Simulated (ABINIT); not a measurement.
# Quasiparticle gap of LiBr (Fm-3m) in ABINIT, part 2 of 2

Aim: the G0W0 gap of LiBr (Fm-3m) on PBE with spin-orbit coupling, step by step.

ABINIT 10.8.3; PBE and many-body steps on it, plane waves. Known limits of the many-body steps: not at the basis limit; screening head approximate; coarse k mesh.

So far. Step 2 (Ground state): The gap is direct, at Γ. Step 3 (Bands along the symmetry lines): The gap is 4.761 eV, as in the run before at this level.

**4. Empty states on the mesh, 4×4×4 mesh, 186 bands**

Level of this step: DFT, PBE with spin-orbit coupling, plane waves, norm-conserving pseudopotentials (ABINIT).

The sums over transitions need many empty states on a uniform mesh; this step solves for them.

run.abi

```
acell 3*1.0 Angstrom
rprim 
  0.000000000000 2.750650000000 2.750650000000
  2.750650000000 0.000000000000 2.750650000000
  2.750650000000 2.750650000000 0.000000000000
ntypat 2
znucl 3 35
natom 2
typat 1 2
xred 
  0.000000000000 0.000000000000 0.000000000000
  0.500000000000 0.500000000000 0.500000000000
pp_dirpath "pseudos"
pseudos "Li.upf, Br.upf"
ecut 33
nspinor 2
ngkpt 4 4 4
nshiftk 1
shiftk 0 0 0
kptopt 1
chksymbreak 0
iscf -2
irdden 1
istwfk *1
nband 186
nbdbuf 16
tolwfr 1e-09
nstep 60
prtvol 0
indata_prefix "in"
outdata_prefix "out"
tmpdata_prefix "tmp"
```

On the command line:

```bash
$ OMP_NUM_THREADS=1 mpirun -n 4 abinit run.abi > log
```

Numbers of over 12 decimals in the logs are rounded to 6 here.

The log of the run:

```text
.Version 10.8.3 of ABINIT. v10.8.2 released Aug 2026.

 Symmetries : space group Fm -3 m (#225); Bravais cF (face-center cubic)
[... echo of the input left out ...]
== DATASET  1 ==================================================================
-   mpi_nproc: 4, omp_nthreads: 1 (-1 if OMP is not activated)

--- !DatasetInfo
iteration_state: {dtset: 1, }
dimensions: {natom: 2, nkpt: 8, mband: 186, nsppol: 1, nspinor: 2, nspden: 1, mpw: 2637, }
cutoff_energies: {ecut:  33.0, pawecutdg:  -1.0, }
electrons: {nelect:   1.00000000E+01, charge:   0.00000000E+00, occopt:   1.00000000E+00, tsmear:   1.00000000E-02, }

 Real(R)+Recip(G) space primitive vectors, cartesian coordinates (Bohr,Bohr^-1):
 R(1)=  0.0000000  5.1979752  5.1979752  G(1)= -0.0961913  0.0961913  0.0961913
 R(2)=  5.1979752  0.0000000  5.1979752  G(2)=  0.0961913 -0.0961913  0.0961913
 R(3)=  5.1979752  5.1979752  0.0000000  G(3)=  0.0961913  0.0961913 -0.0961913
 Unit cell volume ucvol=  2.8088762E+02 bohr^3
 Angles (23,13,12)=  6.00000000E+01  6.00000000E+01  6.00000000E+01 degrees

 getcut: wavevector=  0.0000  0.0000  0.0000  ngfft=  40  40  40
         ecut(hartree)=     33.000   => boxcut(ratio)=   2.10421

--- Pseudopotential description ------------------------------------------------
- Li Generated using ONCVPSP code by D. R. Hamann
-  3.00000   3.00000  180418                  znucl, zion, pspdat
12 -101130 1 -1 1944                          pspcod,pspxc,lmax,lloc,mmax
     nproj     2     2     0     0
     spin-orbit psp
        nprojso     3     0     0
  pspatm : epsatm=    2.74388100
         --- l  ekb(1:nproj) -->
             0   -4.951545   -1.544799
             1   -2.250662   -0.474686
  spin-orbit 1    0.001498   -0.000454    0.000195
 pspatm: atomic psp has been read  and splines computed

- Br Generated using ONCVPSP code by D. R. Hamann
- 35.00000   7.00000  180423                  znucl, zion, pspdat
12 -101130 2 -1 1110                          pspcod,pspxc,lmax,lloc,mmax
     nproj     2     3     3     0
     spin-orbit psp
        nprojso     4     4     0
  pspatm : epsatm=   11.65225461
         --- l  ekb(1:nproj) -->
             0    0.878030    8.455347
             1    5.296960    0.884184    0.010490
             2    2.601663    0.386433    0.000588
  spin-orbit 1    0.408712   -0.253934    0.061012   -0.000372
  spin-orbit 2    0.108928   -0.011508    0.005488   -0.000068
 pspatm: atomic psp has been read  and splines computed

--------------------------------------------------------------------------------

================================================================================
 prteigrs : about to open file out_EIG
 Non-SCF case, kpt    1 (  0.00000  0.00000  0.00000), residuals and eigenvalues=
  1.33E-10  3.79E-10  5.54E-11  7.03E-11  5.44E-11  1.85E-10  5.23E-11  6.98E-11
  7.97E-11  9.70E-11  5.42E-11  6.48E-10  2.94E-11  3.86E-11  3.31E-11  5.80E-11
  2.35E-11  5.40E-11  2.56E-11  5.80E-11  2.81E-11  5.90E-11  2.86E-11  5.14E-11
[...]
3.69E-05  2.17E-04
 -1.6072E+00 -1.6072E+00 -4.7055E-01 -4.7055E-01  9.4390E-03  9.4390E-03
  2.9438E-02  2.9438E-02  2.9438E-02  2.9438E-02  2.0441E-01  2.0441E-01
  4.0921E-01  4.0921E-01  4.0921E-01  4.0921E-01  4.0973E-01  4.0973E-01
[...]
3.3537E+00  3.3537E+00  3.3537E+00  3.3537E+00  3.3538E+00  3.3544E+00
  3.3587E+00  3.3588E+00  3.3588E+00  3.3596E+00  3.3734E+00  3.3742E+00
 prteigrs : prtvol=0 or 1, do not print more k-points.

--- !ResultsGS
iteration_state: {dtset: 1, }
comment   : Summary of ground state results
lattice_vectors:
- [  0.0000000,   5.1979752,   5.1979752, ]
- [  5.1979752,   0.0000000,   5.1979752, ]
- [  5.1979752,   5.1979752,   0.0000000, ]
lattice_lengths: [   7.35105,    7.35105,    7.35105, ]
lattice_angles: [ 60.000,  60.000,  60.000, ] # degrees, (23, 13, 12)
lattice_volume:   2.8088762E+02
convergence: {deltae:  0.000E+00, res2:  0.000E+00, residm:  9.926E-10, diffor:  0.000E+00, }
etotal    :  -2.30526189E+01
entropy   :   0.00000000E+00
fermie    :   2.94384141E-02
cartesian_stress_tensor: null
pressure_GPa: null
xred      :
- [  0.0000E+00,   0.0000E+00,   0.0000E+00, Li]
- [  5.0000E-01,   5.0000E-01,   5.0000E-01, Br]
cartesian_forces: null
force_length_stats: {min: null, max: null, mean: null, }

 Integrated electronic density in atomic spheres:
 ------------------------------------------------
 Atom  Sphere_radius  Integrated_density
    1        2.00000          2.15256819
    2        2.00000          4.27228199
================================================================================

 ----iterations are completed or convergence reached----

 Mean square residual over all n,k,spin=   33.126E-11; max=  99.256E-11
 reduced coordinates (array xred) for    2 atoms
       0.000000000000      0.000000000000      0.000000000000
       0.500000000000      0.500000000000      0.500000000000

 cartesian coordinates (angstrom) at end:
    1      0.000000     0.000000     0.000000
    2      2.750650     2.750650     2.750650
 length scales=  1.889726125908  1.889726125908  1.889726125908 bohr
              =  1.000000000000  1.000000000000  1.000000000000 angstroms
 prteigrs : about to open file out_EIG
 Eigenvalues (hartree) for nkpt=   8  k points:
 kpt#   1, nband=186, wtk=  0.01563, kpt=  0.0000  0.0000  0.0000 (reduced coord)
[...]
3.30671    3.30671    3.31477    3.31477    3.31477    3.31477    3.35369    3.35369
   3.35370    3.35371    3.35378    3.35438    3.35874    3.35876    3.35884    3.35961
   3.37339    3.37418
 prteigrs : prtvol=0 or 1, do not print more k-points.

== END DATASET(S) ==============================================================
================================================================================

 -outvars: echo values of variables after computation  --------
            nband         186
             nkpt           8
          spgroup         225
 [... the other variables as echoed above ...]

 Calculation completed.
```

Elapsed: 1.8 min, on 4 MPI ranks of Arm Neoverse V1, shared host; peak memory 0.42 GiB.

This step gave:

* gap: 4.761 eV
* k of the valence top: 0, 0, 0
* k of the conduction bottom: 0, 0, 0
* least direct gap: 4.761 eV
* k points computed: 8
* lowest point of the top converged band, above the valence top: 80.3049 eV

On this mesh the gap is 4.761 eV.

**5. Screening, 4×4×4 mesh, 170 bands, screening to 149.7 eV**

The RPA dielectric matrix is built and inverted for each q.

This step: RPA screening on PBE with spin-orbit coupling, plane waves, norm-conserving pseudopotentials.

run.abi, as its differences from that of step 4:

```diff
@@ -21,10 +21,11 @@
 chksymbreak 0
-iscf -2
-irdden 1
 istwfk *1
-nband 186
-nbdbuf 16
-tolwfr 1e-09
-nstep 60
-prtvol 0
+occopt 1
+irdwfk 1
+optdriver 3
+nband 170
+ecuteps 5.5
+inclvkb 0
+awtr 1
+symchi 1
 indata_prefix "in"
```

The log of the run:

```text
.Version 10.8.3 of ABINIT. v10.8.2 released Aug 2026.

 Symmetries : space group Fm -3 m (#225); Bravais cF (face-center cubic)
[... echo of the input left out ...]
== DATASET  1 ==================================================================
-   mpi_nproc: 4, omp_nthreads: 1 (-1 if OMP is not activated)

--- !DatasetInfo
iteration_state: {dtset: 1, }
dimensions: {natom: 2, nkpt: 8, mband: 170, nsppol: 1, nspinor: 2, nspden: 1, mpw: 2637, }
cutoff_energies: {ecut:  33.0, pawecutdg:  -1.0, }
electrons: {nelect:   1.00000000E+01, charge:   0.00000000E+00, occopt:   1.00000000E+00, tsmear:   1.00000000E-02, }

 SCREENING: Calculation of the susceptibility and dielectric matrices

 Based on a program developped by R.W. Godby, V. Olevano, G. Onida, and L. Reining.
 Incorporated in ABINIT by V. Olevano, G.-M. Rignanese, and M. Torrent.
.Using double precision arithmetic ; gwpc =  8

[... cell and pseudopotentials left out ...]
--------------------------------------------------------------------------------

 ==== K-mesh for the wavefunctions ====
 Number of points in the irreducible wedge :     8
[... list of points left out ...]
 Together with 48 symmetry operations and time-reversal symmetry
 yields    64 points in the full Brillouin Zone.

 ==== Q-mesh for the screening function ====
 Number of points in the irreducible wedge :     8
[... list of points left out ...]
 Together with 48 symmetry operations and time-reversal symmetry
 yields    64 points in the full Brillouin Zone.

 setmesh: FFT mesh size selected  =    27x   27x   27
          total number of points  =        19683

 vcoul_init : cutoff-mode = AUXILIARY_FUNCTION
 q-points for optical limit:   1
     1)      0.000010    0.000020    0.000030

- screening: taking advantage of time-reversal symmetry
- Maximum band index for partially occupied states nbvw = 10
- Remaining bands to be divided among processors   nbcw = 160
- Number of bands treated by each node ~40

 Number of electrons calculated from density =   10.0000; Expected =   10.0000
 average of density, n =  0.035601
 r_s =    1.8857
 omega_plasma =   18.2008 [eV]

 calculating chi0 at frequencies [eV] :
  1    0.000000E+00    0.000000E+00
  2    0.000000E+00    1.820075E+01

--------------------------------------------------------------------------------
  q-point number  1        q = ( 0.000000, 0.000000, 0.000000) [r.l.u.]
--------------------------------------------------------------------------------
[... chi0 elements left out ...]
 For q-point:  0.000010 0.000020 0.000030
  dielectric constant =   3.2315
  dielectric constant without local fields =   3.8107

  Average fulfillment of the sum rule on Im[epsilon] for q-point    1 :     83.84  [%]
[... wings left out ...]
  q-point number  2        q = ( 0.250000, 0.000000, 0.000000) [r.l.u.]
--------------------------------------------------------------------------------
[... chi0 elements left out ...]
  Average fulfillment of the sum rule on Im[epsilon] for q-point    2 :     92.41  [%]

 [... 6 further q-points ...]
```

Run time: 68 s. Hardware: 4 MPI ranks; peak memory 1.4 GiB.

This step gave:

```yaml
eps_infinity_with_local_fields_on_this_mesh_along_the_program_s_q_direction: 3.232
the_same_without_local_fields: 3.811
plasma_frequency: 18.20 eV
plane_waves_in_the_screening_matrix: 169
```

Local fields lower ε∞ by 15 %. On a Γ-centred mesh this coarse the value itself is usually too large, while a short band sum pulls it down.

**6. Self-energy, 4×4×4 mesh, 170 bands, screening to 149.7 eV**

The self-energy is evaluated for the states that the input lists, and the levels follow from it, in one-shot runs by the linearised quasiparticle equation.

This step: G0W0 on PBE with spin-orbit coupling, plane waves, norm-conserving pseudopotentials.

run.abi, as its differences from that of step 5:

```diff
@@ -24,8 +24,15 @@
 irdwfk 1
-optdriver 3
+optdriver 4
 nband 170
+gwcalctyp 0
+ecutsigx 33
+symsigma 0
+nkptgw 1
+kptgw 
+  0.0000000000 0.0000000000 0.0000000000
+bdgw 
+  7 16
 ecuteps 5.5
-inclvkb 0
-awtr 1
-symchi 1
+irdscr 1
+ppmodel 1
 indata_prefix "in"
```

The log of the run:

```text
.Version 10.8.3 of ABINIT. v10.8.2 released Aug 2026.

 Symmetries : space group Fm -3 m (#225); Bravais cF (face-center cubic)
[... echo of the input left out ...]
== DATASET  1 ==================================================================
-   mpi_nproc: 4, omp_nthreads: 1 (-1 if OMP is not activated)

--- !DatasetInfo
iteration_state: {dtset: 1, }
dimensions: {natom: 2, nkpt: 8, mband: 170, nsppol: 1, nspinor: 2, nspden: 1, mpw: 2637, }
cutoff_energies: {ecut:  33.0, pawecutdg:  -1.0, }
electrons: {nelect:   1.00000000E+01, charge:   0.00000000E+00, occopt:   1.00000000E+00, tsmear:   1.00000000E-02, }

 SIGMA: Calculation of the GW corrections

 Based on a program developped by R.W. Godby, V. Olevano, G. Onida, and L. Reining.
 Incorporated in ABINIT by V. Olevano, G.-M. Rignanese, and M. Torrent.
.Using double precision arithmetic ; gwpc =  8

[... cell and pseudopotentials left out ...]
--------------------------------------------------------------------------------

 ==== K-mesh for the wavefunctions ====
 Number of points in the irreducible wedge :     8
[... list of points left out ...]
 Together with 48 symmetry operations and time-reversal symmetry
 yields    64 points in the full Brillouin Zone.

 ==== Q-mesh for screening function ====
 Number of points in the irreducible wedge :     8
[... list of points left out ...]
 Together with 48 symmetry operations and time-reversal symmetry
 yields    64 points in the full Brillouin Zone.

 vcoul_init : cutoff-mode = AUXILIARY_FUNCTION
 q-points for optical limit:   1
     1)      0.000010    0.000020    0.000030
 setmesh: FFT mesh size selected  =    40x   40x   40
          total number of points  =        64000

 Number of electrons calculated from density =   10.0000; Expected =   10.0000
 average of density, n =  0.035601
 r_s =    1.8857
 omega_plasma =   18.2008 [eV]

 === KS Band Gaps ===
  >>>> For spin  1
   Minimum direct gap =   4.7613 [eV], located at k-point      :   0.0000  0.0000  0.0000
   Fundamental gap    =   4.7613 [eV], Top of valence bands at :   0.0000  0.0000  0.0000
                                       Bottom of conduction at :   0.0000  0.0000  0.0000
 SIGMA fundamental parameters:
 PLASMON POLE MODEL  1
 number of plane-waves for SigmaX                 2637
 number of plane-waves for SigmaC and W            169
 number of plane-waves for wavefunctions          2637
 number of bands                                   170
 number of independent spin polarizations            1
 number of spinorial components                      2
 number of k-points in IBZ                           8
 number of q-points in IBZ                           8
 number of symmetry operations                      48
 number of k-points in BZ                           64
 number of q-points in BZ                           64
 number of frequencies for dSigma/dE                 9
 frequency step for dSigma/dE [eV]                0.25
 number of omega for Sigma on real axis              0
 max omega for Sigma on real axis  [eV]           0.00
 zcut for avoiding poles [eV]                     0.10

 EPSILON^-1 parameters (SCR file):
 dimension of the eps^-1 matrix on file            169
 dimension of the eps^-1 matrix used               169
 number of plane-waves for wavefunctions          2637
 number of bands                                   170
 number of q-points in IBZ                           8
 number of frequencies                               2
 number of real frequencies                          1
 number of imag frequencies                          1

 matrix elements of self-energy operator (all in [eV])

 Perturbative Calculation

--- !SelfEnergy_ee
iteration_state: {dtset: 1, }
kpoint     : [   0.000,    0.000,    0.000, ]
spin       : 1
KS_gap     :    4.761
QP_gap     :    6.858
Delta_QP_KS:    2.097
data: !SigmaeeData |
     Band     E0 <VxcDFT>   SigX SigC(E0)      Z dSigC/dE  Sig(E)    E-E0       E
        7   0.801 -13.152 -16.659   1.807   0.807  -0.239 -14.525  -1.373  -0.572
        8   0.801 -13.152 -16.669   1.809   0.807  -0.239 -14.531  -1.379  -0.578
        9   0.801 -13.152 -16.651   1.804   0.807  -0.239 -14.520  -1.369  -0.568
       10   0.801 -13.152 -16.658   1.805   0.807  -0.239 -14.525  -1.374  -0.573
       11   5.562  -8.501  -4.279  -3.361   0.840  -0.191  -7.778   0.723   6.285
       12   5.562  -8.501  -4.279  -3.361   0.840  -0.191  -7.778   0.723   6.285
       13  11.135  -8.414  -3.719  -3.637   0.833  -0.201  -7.533   0.881  12.016
       14  11.135  -8.414  -3.721  -3.636   0.833  -0.201  -7.533   0.881  12.016
       15  11.135  -8.414  -3.719  -3.637   0.833  -0.201  -7.533   0.881  12.016
       16  11.135  -8.414  -3.721  -3.635   0.833  -0.201  -7.534   0.880  12.016

== END DATASET(S) ==============================================================
================================================================================

 -outvars: echo values of variables after computation  --------
           etotal      0.0000000000E+00
            nband         170
             nkpt           8
          spgroup         225
 [... the other variables as echoed above ...]

 Calculation completed.
```

It took 98 s on 4 MPI ranks; peak memory 1.3 GiB; 6.5 min of CPU time.

Numbers from this step:

```
G0W0 gap on the points computed              : 6.853 eV
starting gap on the mesh                     : 4.761 eV
k of the valence top                         : 0, 0, 0
k of the conduction bottom                   : 0, 0, 0
Z at the valence top                         : 0.807
Z at the conduction bottom                   : 0.84
least direct G0W0 gap on the computed points : 6.853 eV
```

The gap on the mesh goes from 4.76 eV to 6.85 eV, a correction of +2.09 eV.

Limits: finite bands, cutoff and mesh; screening head approximate; coarse k mesh. v1 is the top filled band, c1 the lowest empty one. Levels before and after the correction, in eV, zero at the valence-band top of each column:

```
           conduction bottom  valence top
Kohn-Sham               4.76         0.00
     G0W0               6.85         0.00
```

```
             level  energy (eV)
Kohn-Sham     Γ v4        0.000
Kohn-Sham     Γ v3        0.000
Kohn-Sham     Γ v2        0.000
Kohn-Sham     Γ v1        0.000
Kohn-Sham  Γ c1-c2        4.761
Kohn-Sham  Γ c3-c6       10.334
     G0W0     Γ v4       -0.004
     G0W0     Γ v3       -0.010
     G0W0     Γ v2        0.000
     G0W0     Γ v1       -0.005
     G0W0  Γ c1-c2        6.853
     G0W0  Γ c3-c6       12.584
```

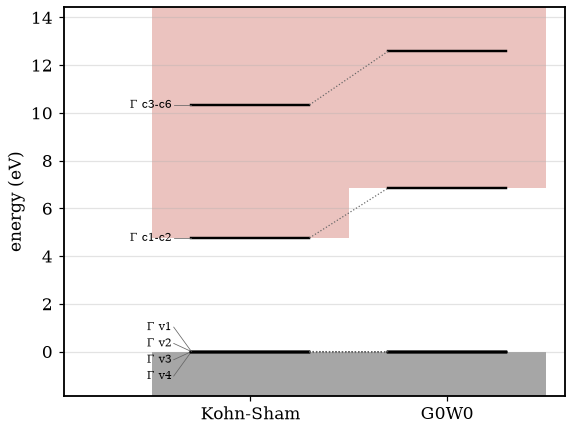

Levels before and after the correction. Shaded: valence and conduction bands.

**7. Where the time went**

Times are wall times on 4 MPI ranks of Arm Neoverse V1, shared host, good to a factor of about two.

```
                          step     time  share  memory (GiB)
                  ground state     17 s    6 %          0.31
bands along the symmetry lines     18 s    6 %          0.31
      empty states on the mesh  1.8 min   35 %          0.42
                     screening     68 s   22 %           1.4
                   self-energy     98 s   32 %           1.3
```

**8. Results**

```json
{"PBE gap": "4.76 eV, direct", "G0W0 gap on the mesh": "6.85 eV", "GW settings": "4×4×4 mesh, 170 bands, screening to 149.7 eV, Godby-Needs plasmon pole", "known limits": "not at the basis limit; screening head approximate; coarse k mesh"}
```

**Reading.** G0W0 moves the gap on the mesh from 4.76 eV to 6.85 eV (+2.09 eV), with Z of 0.81 and 0.84 at the edges. Local fields lower the RPA ε∞ on this mesh from 3.81 to 3.23; a Γ-centred mesh this coarse tends to raise both, most where the direct gap is narrow, while a short band sum lowers them. Only 1 of the mesh's irreducible points was corrected, so a valley elsewhere could overtake. Bands and cutoff are finite, so the gap is not at the basis limit. The miss can reach some tenths of an eV and take either sign; the mesh is an error of its own. In the G0W0 run levels were corrected at 1 k point alone, so a gap called «on the mesh» is the least over those, and an edge elsewhere would be missed. The 4×4×4 mesh is coarse for this cell, which bears on the long-range parts of exchange and screening. The long-wavelength limit of the screening leaves out the non-local commutator, which shifts ε∞.

[Paths, hosts, dates, memory and timing lines, banners, echoed tables and standing remarks are left out of the program output.]

[Logs are printed without paths, hosts, clocks, repeated set-up lines and the standing remarks that a program may print on its own settings, such as how far it seeks lower states.]

[Runs of the session that timed out or met a known fault of the program may be left out.]

[Hosts, paths, dates, database ids (printed as entryN), source tags and the programs' standing remarks are cut or masked in the printed files.]

[G0W0 gaps are taken among the corrected bands and points alone; a level outside them can change the order at an edge.]

[Where the unnamed code stands beside ABINIT at settings called matched, ABINIT's density can come from a denser mesh and the files from another edition; pairs whose starting gaps differed by over 0.03 eV were left out, so agreement reads better than it is.]
